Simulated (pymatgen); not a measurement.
# What a change of the lattice constants does to the lines of LiFePO₄

LiFePO₄ (space group Pbca, No. 61), a = 6.406 Å, b = 6.740 Å and c = 14.143 Å (computed by DFT). Kinematic patterns for X-rays of 0.4138 Å, computed for this cell and for copies with all axes scaled by −1.0 % and +1.0 %.

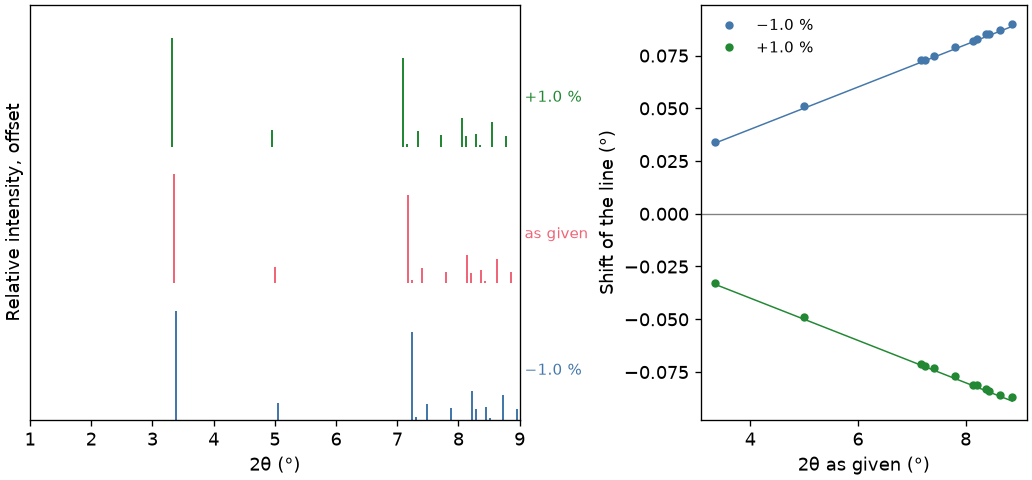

When every axis shrinks by 1.0 %, (002) at 3.35° moves by 0.03° and (212) at 8.86° by 0.09°. Differentiating Bragg's law gives Δ(2θ) = −2 tan θ · Δd/d (the curves on the right), so the same strain shifts lines at high angles most. That's why lattice constants are best taken from them. Whether LiFePO₄ takes this structure at room conditions isn't tested here.

Measured cost of the runs behind these results (pymatgen, X-ray powder pattern, LiFePO4): 2 runs, 1.2 s each, on 1 thread of Arm Neoverse V2, shared host.
